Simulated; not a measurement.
## What other settings do to the phonons of CeN (Fm-3m)

Which inputs matter for the phonons of CeN (Fm-3m), and which break the run?

Program: an electronic-structure code. Level of theory: DFT PBEsol+U, scalar-relativistic, plane waves, PAW. Results are calculated unless marked as measured.

The database entry behind the starting cell differs from later determinations by our own check (0.1 to 0.3 % short, probably kX units), so it need not match the best structure at ambient conditions.

In doubt: a part-filled 4f shell, where there is one, can sit in one of many states, so energies may not be the lowest and differences between runs may mislead; derivatives with an open 4f shell can jump between states, which bears on forces and vibrations.

**1. Starting point**

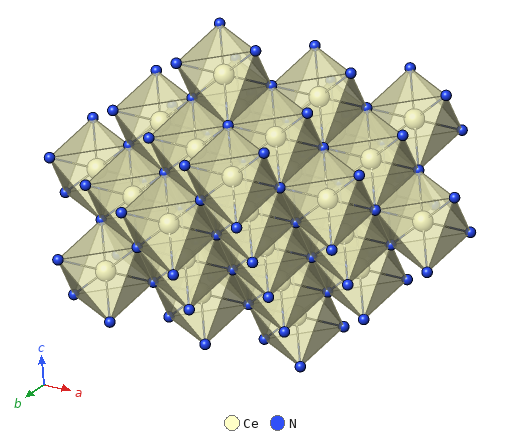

The starting structure, seen from a free direction (cerium light yellow, nitrogen blue). 2×2×1 cells are drawn. This picture shows the conventional cell, with its axes. Some periodic images of atoms are drawn too.

**2. Modes at Γ**

The cell comes from relaxations at this level that are not shown. The zone centre comes first: it holds the modes that light can see, as far as symmetry allows. No field response is asked, since the mesh shows no gap.

The input, input.yaml:

```yaml
crystal:
  lattice:
    - [0.0, 2.5914317827, 2.5914317827]
    - [2.5914317827, 0.0, 2.5914317827]
    - [2.5914317827, 2.5914317827, 0.0]
  atoms:
    - { symbol: Ce, position: [0.0, 0.0, 0.0], spin: 1.02 }
    - { symbol: "N", position: [0.5, 0.5, 0.5] }
kpoints:
  mp_grid: { grid: [16, 16, 16] }
hamiltonian:
  xc: pbesol
  hubbard: { sites: [{ species: Ce, l: f, u_eff: 5.0 }] }
scf:
  occupations: { method: gaussian, width: 0.15 }
  convergence: { dr2_threshold: 1.0e-10 }
output:
  eigenvalues: true
  populations: true
magnetization:
  spin_polarized: true
phonons:
  method: dfpt
```

Launch:

```
dft run input.yaml --threads 4 --pin off --max-ram 14336MiB --backend cpu --events-out ev --progress --plain --runs-dir out
```

Numbers of over 12 decimals in the logs are rounded to 6 here.

The log of the run:

```text
Ce: projections on atomic orbitals take those of the free atom [Kr 4d10] 4f1 5s2 5p6 5d1 6s2, of charge +0.00 (hamiltonian.pseudopotentials.projection_atoms); the dataset's partial waves leave at most 1.4e-5 of an orbital's norm unspanned inside its sphere
N: projections on atomic orbitals take those of the free atom [He] 2s2 2p3, of charge +0.00 (hamiltonian.pseudopotentials.projection_atoms); the dataset's partial waves leave at most 9.3e-9 of an orbital's norm unspanned inside its sphere
band count auto-derived: 19, from the close of a first SCF at 14 (N_el = 17.0; filled up to band 9; 14 by the electrons, moments and atoms)
Engine: dft, aarch64-unknown-linux-gnu
Pseudopotentials: kind: paw
Pseudopotential: Ce, paw, valence charge 12, recommended cutoff 420 eV (normal), Ce.paw
Pseudopotential: N, paw, valence charge 5, recommended cutoff 420 eV (normal), N.paw
Functional definition: PBEsol
  exchange = pbesol_x
  correlation = pbesol_c
Crystal: 2 atoms, lattice volume = 34.806 Å³
Basis set: ecut = 420 eV, 701 PW (Γ), exchange–correlation on 50×50×50 points (8 copies of the dense FFT grid, shifted against one another)
Bands: 22, of which v1, the nominal top of the filled ones, is band 9 counted from 1 (8 counted from 0)
Symmetry: 48 space group operations
Space group: Fm-3m (ITA 225), of the structure as read, at distance tolerance 3.3e-5 Å
Magnetic group: BNS 225.116 (UNI 1618), of the structure as read, at distance tolerance 3.3e-5 Å
k-points: 145 of 4096
Non-local potential: Ce, projectors of the file, l = 0: 3, l = 1: 2, l = 2: 2, l = 3: 3
Non-local potential: N, projectors of the file, l = 0: 2, l = 1: 2, l = 2: 1
PAW form: soft (Blöchl's): semilocal exchange-correlation on the pseudo side does not see the compensation charge
PAW frozen core: Ce, regenerated for the run's functional, and the local potential with it (the file was generated under x = pbe(κ = 0.804, μ = 0.219515), c = pbe(β = 0.066725))
PAW frozen core: N, regenerated for the run's functional, and the local potential with it (the file was generated under x = pbe(κ = 0.804, μ = 0.219515), c = pbe(β = 0.066725))
PAW one-centre angular grid: Ce, 590 points (default); XC on 64 Gauss nodes
PAW one-centre angular grid: N, 110 points (default); XC on 64 Gauss nodes
Initial density: superposition of atomic densities (chi_scale 0.1, normalization cell, long waves kept (reshape's long-wave potential 0.00 eV rms))
Initial wavefunctions: pseudopotential atomic-orbital guess
Functional: x = pbesol(κ = 0.804, μ = 0.123457), c = pbesol(β = 0.046)
Initial density: handed on by an earlier stage of this run
SCF 1 converged in 9 iterations: F = -6865.084144 eV  dr2 = 2.14e-12
  greatest PAW one-centre occupation: 0.982 electrons in one spin orbital (limit 2), on the Ce atom at site 0 (counted from 0), in its partial waves of l = 0
Bands: 19, of which v1, the nominal top of the filled ones, is band 9 counted from 1 (8 counted from 0)
k-points: 349 of 4096 (irreducible under 8 space group operations, time reversal used)
Initial density: read from a saved state, or passed on in memory by an earlier SCF of this step, an earlier step, the calling program or the single point that the run made first
Stability of the state it starts from, as read at its close in the collinear treatment: not read negative (Ritz values of 1 − χ₀K, real part plus size of imaginary part, from 0.52 to 0.87, by its mixing steps under the symmetry group of the SCF that read it); nothing settles its magnetic order
Starting moments: Σ|m| = 1.02 μB on 1 of 2 sites; this step starts from the density that it was given
iter 1 solved again at ethr=9.42e-9 eV; its pass at ethr=3.10e-3 eV (dr2=1.60e-6 eV) is discarded
SCF iter   1: F=—  HF=-6865.084144 eV  |F-HF|=—  |Δ(HF+E_count)|=         —  Δρ=3.87e-7 (↑2.18e-7 ↓3.87e-7)  dr2=2.96e-11  dr2_m=2.15e-11  M=1.003 μB ∫|m|=1.099 μB  β_m=0.30  ethr=9.42e-9  ⟨swp⟩=3.9  Hψ=106815  notcnv=0
eigensolver tolerance schedule: the retry pair's looser diagonalisation over-reported the residual by 54076.74 of it (diagonalisation noise at 0.20 of the residual, at the tolerance the schedule requests for it); recorded, not acted on — ethr = c·dr2/N_el stays at c = 1.0e-1
preconditioner: auto → none  [metal: Δε(μ)=0.143 eV  Ē_g=13.628 eV  σ=0.150 eV  W_gap=0.47  n_scr=8 (ndim 8)  ℏωp=24.4 eV  f_vac=0.004  D(μ)=0.11/eV (n_scr^D=0)]
SCF iter   2: F=-6865.084144 eV  HF=-6865.084144 eV  |F-HF|=1.64e-11  |Δ(HF+E_count)|=  9.67e-10  Δρ=3.17e-7 (↑3.17e-7 ↓9.51e-8)  dr2=4.55e-11  dr2_m=1.03e-11  M=1.003 μB ∫|m|=1.099 μB  ethr=1.00e-12  ⟨swp⟩=9.4  Hψ=61740  notcnv=0
SCF 2 converged in 2 iterations: F = -6865.084144 eV  dr2 = 4.55e-11
DFPT response loops at Γ: preconditioner auto → Kerker (q_TF=auto, 2.421 Å⁻¹) (partly filled bands, converged f_vac=0.004); β = 1.00, the filter's whole step (`scf.mixing.beta` (0.30) is not read by the response loops under this deck's `scf.mixing.preconditioner`; to damp them name `kerker` or `kerker_dos`, under which they read `scf.mixing.beta`, and type it under 1.00, their step now; both keys bind the ground state too); Broyden in place of MSR1
SCF converged after 2 iterations
Magnetization: 1.0027 μB (9.0014 up, 7.9986 down)
Absolute magnetization: 1.0819 μB (∫|ρ↑−ρ↓|, with the PAW one-centre terms)
Spin contamination: 0.0034 ħ² per cell (⟨S²⟩ above its minimum at these occupations)
Per-site moments (μB) at R_I (Å): [(0.927979, 1.068966), (-0.033792, 1.068966)]
Free energy (F): -6865.084144 eV
Harris-Foulkes:  -6865.084144 eV  (|F-HF|=1.64e-11)
Internal energy: -6865.082931 eV  (E = F + TS)
E sigma→0 (E₀):  -6865.083537 eV
Entropy (-TS):   -0.001214 eV (-0.607 meV/atom)
Fermi energy:    12.864573 eV
--- Per-component energies (eV) ---
  E_band       = 25.911873
  E_kinetic    = 499.224559
  E_local      = -471.549216  (includes V_loc(G=0)·N_el)
  E_nonlocal   = 7.153094
  E_hartree    = 150.470362
  E_xc         = -281.524054
  E_vxc        = -323.443935  (∫ρ·V_xc dr)
  E_hubbard    = 0.393096  (on-site DFT+U / exact-exchange correction)
  E_vhub       = -1.964756  (the Hubbard potential's part of the band-sum identity)
  E_paw        = -5511.469268  (= ΣΔE_a)
  E_vpaw       = 15.551390  (= ΣTr[D̂ρ^β])
  E_aug_tail   = 0.000085  (compensation charges beyond the density's cutoff)
  E_ewald      = -1258.035982
  E_core_change = 0.254394  (= ΣΔE_core)
  E_smearing   = -0.001214  (= −TS)
  E_closure    = 0.000000  (closes the sum)
  Σ components = -6865.084144   (vs F -6865.084144, Δ=0.00e0)
--- Band table (eV; the first three rows and the last of 698) ---
  k-point 0 ↑: bands = [... 5 lower, 11.8512, 12.5656, 12.5656, 12.5656, 15.4563, 15.4563, 15.4563, 16.6119, ... 6 higher]
  k-point 1 ↑: bands = [... 5 lower, 11.8549, 12.3765, 12.4509, 12.4509, 15.4929, 15.5360, 15.5360, 16.8215, ... 6 higher]
  k-point 2 ↑: bands = [... 5 lower, 11.7846, 12.0003, 12.1552, 12.1552, 15.5913, 15.7628, 15.7628, 17.3555, ... 6 higher]
  k-point 348 ↓: bands = [... 5 lower, 10.8735, 12.3460, 12.3460, 15.9756, 15.9756, 17.9049, 17.9049, 17.9996, ... 6 higher]
Occupation matrices written to <dir>
--- Phonons (Γ-DFPT): 2 representative perturbations + reference, on 349 of 4096 k-points (Σ response iterations 20) ---
  k mesh reduced under 8 symmetry operations, with k and −k counted as one. Each operation leaves every solved perturbation unchanged. A smaller set is not considered because the run has a Hubbard term
  ASR residual: 3.118e-4 → 0.000e0 eV/Å²; symmetrization residual: 5.353e-7 eV/Å²
  ASR residual per site (eV/Å²): 2.25e-5 3.12e-4
  Γ frequencies (cm⁻¹): -144.80 -144.80 -144.80 0.00 0.00 0.00
  non-analytic LO–TO correction: not included (Born effective charges unavailable; polar crystals: no LO–TO splitting at Γ)
--- Löwdin populations: 2 sites ---
  site symbol       q [e]    m [muB]
     0     Ce     11.3451     1.0400
     1      N      5.6229    -0.0391
  spilling = 0.001882 (of n_electrons = 17.000000)
```

Elapsed: 88 s, on 4 threads of Arm Neoverse V1, shared host; peak memory 1.2 GiB; 5.2 min of CPU time.

This step gave:

```yaml
magnetization: 1.003 μB
absolute_magnetization: 1.082 μB
site_moments: 0.9280, -0.03379 μB
volume_per_atom: 17.40 Å³
gap_on_the_k_mesh: 0 eV
sum_rule_residual_before_enforcement: 3.12e-4 eV/Å²
point_group: m-3m
highest_optical_mode_at_the_zone_centre_no_lo_to_term: -144.8 cm⁻¹
lowest_optical_zone_centre_mode: -144.8 cm⁻¹
```

Patterns of degenerate modes are one choice out of their space. Modes at Γ, with each element's share of the kinetic energy (negative means imaginary):

```tsv
mode	frequency (cm⁻¹)	symmetry	Ce %	N %
1	-144.8	T1u	9	91
2	-144.8	T1u	9	91
3	-144.8	T1u	9	91
4	0.0	acoustic	91	9
5	0.0	acoustic	91	9
6	0.0	acoustic	91	9
```

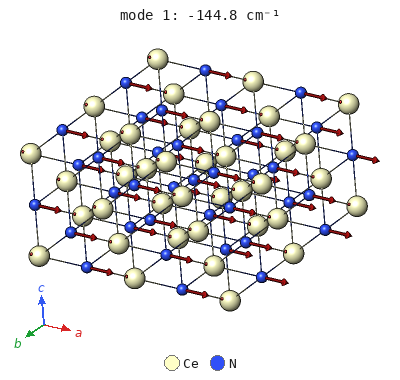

Displacement patterns of mode 1 at Γ; arrows are exaggerated. 2×2×1 conventional cells are drawn. Some periodic images of atoms are drawn too.

Before it was imposed, the acoustic sum rule was missed by 3.1e-4 eV/Å². Small misses are needed for a sound result but don't prove that mesh and cutoff are converged. The lowest optical mode is imaginary, 144.8i cm⁻¹, so the energy falls along it.

**3. Response at finite wavevector**

Stability and thermal properties need the whole zone. Linear response on a 4×4×4 q mesh gives force constants as far as a supercell of that size would.

Edit input.yaml of step 2 so:

```diff
@@ -23 +23,8 @@
   method: dfpt
+  qmesh: [4, 4, 4]
+  temperatures: { t_max: 1000, t_step: 50 }
+  qpath:
+    path:
+      - [[0.0, 0.0, 0.0], [0.5, 0.0, 0.5], [0.625, 0.25, 0.625]]
+      - [[0.375, 0.375, 0.75], [0.0, 0.0, 0.0], [0.5, 0.5, 0.5], [0.5, 0.25, 0.75], [0.5, 0.0, 0.5]]
+    npoints: 10
```

The log of the run:

```text
[...]
Crystal: 2 atoms, lattice volume = 34.806 Å³
Basis set: ecut = 420 eV, 701 PW (Γ), exchange–correlation on 50×50×50 points (8 copies of the dense FFT grid, shifted against one another)
Bands: 22, of which v1, the nominal top of the filled ones, is band 9 counted from 1 (8 counted from 0)
Symmetry: 48 space group operations
[...]
k-points: 145 of 4096
[...]
SCF 1 converged in 9 iterations: F = -6865.084144 eV  dr2 = 2.14e-12
[...]
Bands: 19, of which v1, the nominal top of the filled ones, is band 9 counted from 1 (8 counted from 0)
k-points: 349 of 4096 (irreducible under 8 space group operations, time reversal used)
[...]
SCF iter   2: F=-6865.084144 eV  HF=-6865.084144 eV  |F-HF|=1.64e-11  |Δ(HF+E_count)|=  9.67e-10  Δρ=3.17e-7 (↑3.17e-7 ↓9.51e-8)  dr2=4.55e-11  dr2_m=1.03e-11  M=1.003 μB ∫|m|=1.099 μB  ethr=1.00e-12  ⟨swp⟩=9.4  Hψ=61740  notcnv=0
SCF 2 converged in 2 iterations: F = -6865.084144 eV  dr2 = 4.55e-11
Bands: 14, of which v1, the nominal top of the filled ones, is band 9 counted from 1 (8 counted from 0)
[...]
SCF iter   3: F=-6865.084144 eV  HF=-6865.084144 eV  |F-HF|=3.82e-11  |Δ(HF+E_count)|=  5.82e-11  Δρ=3.03e-7 (↑3.03e-7 ↓7.06e-8)  dr2=5.68e-11  dr2_m=6.12e-12  M=1.003 μB ∫|m|=1.099 μB  ethr=1.00e-12  ⟨swp⟩=1.0  Hψ=9972  notcnv=0
SCF 3, on 14 bands, converged in 3 iterations: F = -6865.084144 eV; the run's SCF on all bands comes behind
[...]
SCF iter   2: F=-6865.084144 eV  HF=-6865.084144 eV  |F-HF|=7.28e-12  |Δ(HF+E_count)|=   2.91e-8  Δρ=2.08e-7 (↑2.08e-7 ↓4.49e-8)  dr2=1.73e-11  dr2_m=4.08e-12  M=1.003 μB ∫|m|=1.099 μB  ethr=1.00e-12  ⟨swp⟩=6.1  Hψ=17980  notcnv=0
SCF 4 converged in 2 iterations: F = -6865.084144 eV  dr2 = 1.73e-11
phonons: the bands overlap, so this run is a metal and interpolates without the dipole-dipole term. If the crystal is really an insulator or semiconductor, its LO-TO splitting is missing
[...]
NSCF: frozen V_eff on 145 k-points
[...]
DFPT response loops at q = (0, 0, 0.25) (fractional): preconditioner auto → Kerker (q_TF=auto, 2.421 Å⁻¹) (partly filled bands, converged f_vac=0.004); β = 1.00, the filter's whole step (`scf.mixing.beta` (0.30) is not read by the response loops under this deck's `scf.mixing.preconditioner`; to damp them name `kerker` or `kerker_dos`, under which they read `scf.mixing.beta`, and type it under 1.00, their step now; both keys bind the ground state too); Anderson in place of MSR1
[...]
SCF converged after 2 iterations
Magnetization: 1.0027 μB (9.0014 up, 7.9986 down)
Absolute magnetization: 1.0819 μB (∫|ρ↑−ρ↓|, with the PAW one-centre terms)
[...]
Per-site moments (μB) at R_I (Å): [(0.927979, 1.068966), (-0.033792, 1.068966)]
Free energy (F): -6865.084144 eV
[...]
Internal energy: -6865.082931 eV  (E = F + TS)
E sigma→0 (E₀):  -6865.083537 eV
Entropy (-TS):   -0.001214 eV (-0.607 meV/atom)
Fermi energy:    12.864573 eV
[...]
--- Band table (eV; the first three rows and the last of 698) ---
  k-point 0 ↑: bands = [... 5 lower, 11.8512, 12.5656, 12.5656, 12.5656, 15.4563, 15.4563, 15.4563, 16.6119, ... 6 higher]
  k-point 1 ↑: bands = [... 5 lower, 11.8549, 12.3765, 12.4509, 12.4509, 15.4929, 15.5360, 15.5360, 16.8215, ... 6 higher]
  k-point 2 ↑: bands = [... 5 lower, 11.7846, 12.0003, 12.1552, 12.1552, 15.5913, 15.7628, 15.7628, 17.3555, ... 6 higher]
  k-point 348 ↓: bands = [... 5 lower, 10.8735, 12.3460, 12.3460, 15.9756, 15.9756, 17.9049, 17.9049, 17.9996, ... 6 higher]
Occupation matrices written to <dir>
[...]
ASR residual: 3.118e-4 → 0.000e0 eV/Å²; symmetrization residual: 5.353e-7 eV/Å²
  ASR residual per site (eV/Å²): 2.25e-5 3.12e-4
  Γ frequencies (cm⁻¹): -144.80 -144.80 -144.80 0.00 0.00 0.00
--- Phonons (arbitrary-q DFPT): 8 irreducible q on the 4×4×4 mesh ---
  q = [0.0000, 0.0000, 0.0000] (star 1, of the zone-centre solve; hermiticity 1.09e-6, symmetrization 6.01e-13): -144.80 -144.80 -144.80 -0.00 0.00 0.00
  q = [0.0000, 0.0000, 0.2500] (star 8, 2 solved perturbations in 2176 linear systems a pass and spin channel, the states on 816 of 4096 k-point pairs; hermiticity 2.13e-10, symmetrization 3.14e-13): 66.39 66.39 146.93 219.54 219.54 444.03
[...]
sum rule: each row above includes the acoustic sum rule's correction from the zone centre's row sums; it moved no ω² by more than (2.46 cm⁻¹)²
  mesh force constants: q→R imaginary residual 1.91e-18; ASR residual 3.118e-4 → 0.000e0 eV/Å²; symmetrization residual 1.066e-14 eV/Å²
  interpolated dispersion: 62 rows × 6 modes
  density of states and harmonic sums: on the 24×24×24 q-mesh, interpolated from the force constants of a 4×4×4 supercell (no non-analytic term)
  largest difference from the sums on the solved wave vectors: F 1.47e-2 eV, S 2.05e-5 and C_V 5.90e-6 eV/K
  zero-point energy: 0.076585 eV/cell   skipped modes (ω ≤ 0): 31, of them read as no rigid motion or as one in doubt: 28 (2.640e-2 modes/cell left out, lowest -144.80 cm⁻¹)   left out of the sums: 4.44e-3 of the cell's modes: C_V's classical limit lies that fraction below 3 k_B per atom; for a crystal, a wire or a layer, F and S can be off by more, and a phonons.interpolated_qmesh denser along its periods is the remedy for the sampling
--- Löwdin populations: 2 sites ---
  site symbol       q [e]    m [muB]
     0     Ce     11.3451     1.0400
     1      N      5.6229    -0.0391
  spilling = 0.001882 (of n_electrons = 17.000000)
```

The job ended after 27 min (4 threads; peak memory 10 GiB).

Numbers from this step:

```yaml
lowest_frequency_on_the_path: -144.8 cm⁻¹
highest_frequency_on_the_path_or_at_a_solved_wavevector: 485.5 cm⁻¹
lowest_mode_on_the_q_mesh_acoustic_modes_at_gamma_apart: -144.8 cm⁻¹
```

Frequencies (cm⁻¹) solved at each irreducible wavevector; negative means imaginary. Frequencies by wavevector, by row:

```tsv
q in reciprocal lattice units	star	mode 1	mode 2	mode 3	mode 4	mode 5	mode 6
0 0 0	1	-144.8	-144.8	-144.8	0	0	0
0 0 0.25	8	66.4	66.4	146.9	219.5	219.5	444
0 0 -0.5	4	92	92	214.6	296.5	296.5	470.7
0 0.25 0.25	6	77.1	77.1	136.1	157.5	157.5	405.9
0 0.25 -0.5	24	102.3	123.2	175.8	240.7	273.2	383.5
0 0.25 -0.25	12	91.8	118.2	178.4	239.4	284.1	435.4
0 -0.5 -0.5	3	98.5	98.5	135.4	160.2	160.2	259.4
0.25 -0.5 -0.25	6	138.7	138.7	142.7	248.3	248.3	341
```

Symmetry leaves 8 wavevectors to solve. The lowest mode among them, the acoustic zeros apart, lies at Γ and is imaginary, 144.8i cm⁻¹, so the energy falls along it.

(Part 1 of 2 ends here.)

[Logs are printed without paths, hosts, clocks, repeated set-up lines and the standing remarks that a program may print on its own settings, such as how far it seeks lower states.]

[Hosts, paths, dates, database ids (printed as entryN), source tags and the programs' standing remarks are cut or masked in the printed files.]
